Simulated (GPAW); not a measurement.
# InP: plasmons and their dispersion

Aim: the loss function of InP against energy and momentum transfer, as electron energy-loss or inelastic X-ray scattering sees it. The cell comes from an older database entry, whose edges can differ from later determinations, mostly by under a per cent.

Main program and level: GPAW 26.7.0; DFT, PBE, plane-wave PAW (GPAW data sets), scalar-relativistic, RPA, finite momentum transfer.

The database entry behind the starting cell differs from later determinations by our own check (0.1 to 0.3 % short, probably kX units), so it need not match the best structure at ambient conditions.

## (1) Set-up

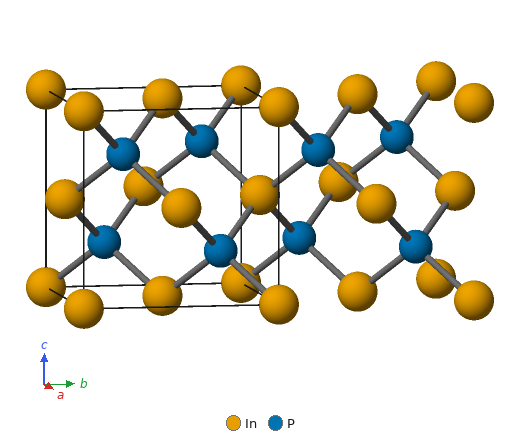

The cell as given, slightly off an axis (indium orange, phosphorus blue). 1×2×1 cells are drawn. This picture shows the conventional cell, with its axes. Bonds to atoms that aren't drawn are left out. Some periodic images of atoms are drawn too.

Structure file:

```cif
data_structure
_symmetry_space_group_name_H-M 'P 1'
_symmetry_Int_Tables_number 1
_cell_length_a 4.1444
_cell_length_b 4.1444
_cell_length_c 4.1444
_cell_angle_alpha 60.000
_cell_angle_beta 60.000
_cell_angle_gamma 60.000
_cell_volume 50.33
loop_
_atom_site_label
_atom_site_type_symbol
_atom_site_fract_x
_atom_site_fract_y
_atom_site_fract_z
_atom_site_occupancy
In1 In 0.00000 0.00000 0.00000 1
P2 P 0.75000 0.75000 0.75000 1
```

## (2) Loss at finite momentum

The inverse dielectric function at finite momentum is what electrons and inelastic X-rays measure.

File eels.py:

```python
import numpy as np
from gpaw.response.df import DielectricFunction

df = DielectricFunction('full.gpw', frequencies={'type': 'nonlinear', 'domega0': 0.03, 'omega2': 8},
                        ecut=50,
                        eta=0.15,
                        nbands=34,
                        txt='df.txt')
for i, q_c in enumerate([[0.1000000000, 0.0000000000, 0.0000000000], [0.2000000000, 0.0000000000, 0.0000000000], [0.3000000000, 0.0000000000, 0.0000000000], [0.4000000000, 0.0000000000, 0.0000000000]]):
    df.get_eels_spectrum(xc='RPA', q_c=np.array(q_c), filename=f'eels_{i}.csv')
```

On the command line:

```
> OMP_NUM_THREADS=1 python eels.py
```

The program printed:

```text
Using integrator: PointIntegrator
NonLinearFrequencyDescriptor(from 0.000 to 48.709 eV, 462 points)
Nonperiodic BCs:  [False False False]
Using integrator: PointIntegrator
NonLinearFrequencyDescriptor(from 0.000 to 48.709 eV, 462 points)
Nonperiodic BCs:  [False False False]

Calculating chi0 body with:
    Ground state adapter containing:
    Number of spins: 1
    Number of kpoints: 1000
    Number of irreducible kpoints: 47
    Number of completely occupied states: 9
    Number of partially occupied states: 9

    Linear response parametrization:
    q_c: [0.1, 0.0, 0.0]
    Number of frequency points: 462
    Planewave cutoff: 50.0
    Number of bands: 34
    Number of planewaves: 43
    Broadening (eta): 0.15

Integrating chi0 body.

Symmetries of q_c:
    Direct symmetries (Uq -> q): 6
    Indirect symmetries (TUq -> q): 0
In total 6 allowed symmetries.

220 groups of equivalent kpoints. 78.0% reduction.

Integral kind: spectral function
```

It took 46 s on 1 thread of Arm Neoverse V2, shared host; peak memory 0.28 GiB.

Read-outs, printed or worked out from the files:

```
centre of weight of the strongest loss peak in the window : 14.32 eV
```

The loss function −Im 1/ε(q,E) has structure finer than the step of the table below, so its rows give means over 2.5 eV, whole bins alone (the curve runs from 0 to 28.4 eV). Peaks (eV: height): q = 0.19 Å⁻¹ 14.59: 2.55; q = 0.37 Å⁻¹ 14.68: 2.26; q = 0.56 Å⁻¹ 15.34: 1.91; q = 0.74 Å⁻¹ 15.93: 1.48, 17.61: 1.64.

The momentum lies along (-0.58, 0.58, 0.58); shown as far as the bands summed reach, 28 eV. Table of loss function −Im 1/ε(q,E) by energy loss; means over each step:

| energy loss (eV) | q = 0.19 Å⁻¹ | q = 0.37 Å⁻¹ | q = 0.56 Å⁻¹ | q = 0.74 Å⁻¹ |
| --- | --- | --- | --- | --- |
| 2.5 | 0.0324 | 0.0181 | 0.00997 | 0.00764 |
| 5.0 | 0.0910 | 0.0845 | 0.0705 | 0.0569 |
| 7.5 | 0.202 | 0.190 | 0.164 | 0.154 |
| 10.0 | 0.440 | 0.425 | 0.381 | 0.322 |
| 12.5 | 1.33 | 1.09 | 0.865 | 0.652 |
| 15.0 | 2.04 | 1.92 | 1.59 | 1.19 |
| 17.5 | 1.15 | 1.24 | 1.40 | 1.40 |
| 20.0 | 0.889 | 0.949 | 1.03 | 1.14 |
| 22.5 | 0.539 | 0.563 | 0.612 | 0.715 |
| 25.0 | 0.407 | 0.409 | 0.425 | 0.468 |

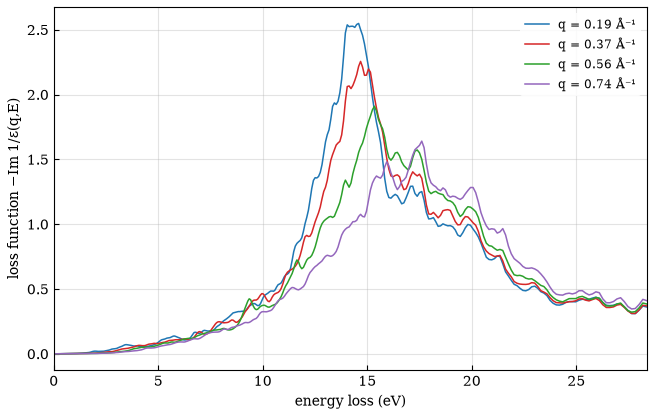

Loss function −Im 1/ε(q,E), plotted against energy loss.

## (3) Results

```yaml
centre_of_weight_of_the_strongest_loss_peak_in_the_window: 14.3 eV
```

At q = 0.19 Å⁻¹ the loss function has distinct maxima near 14.6 eV and 17.1 eV. Loss at finite momentum: the centre of weight of the main loss peak, taken over the points above half height, moves from 14.3 eV at q = 0.19 Å⁻¹ to 17.5 eV at 0.74 Å⁻¹. Heights and fine structure depend on the k-mesh and the broadening typed. The window ends at 28 eV, and stronger loss can lie above it. Excitons are missing, and the PBE gap sets the onset of loss too low as a rule.

[Machine, clock and banner lines and Python warnings are left out of the logs.]

[Logs are printed without paths, hosts, clocks, repeated set-up lines and the standing remarks that a program may print on its own settings, such as how far it seeks lower states.]

[Hosts, paths, dates, database ids (printed as entryN), source tags and the programs' standing remarks are cut or masked in the printed files.]
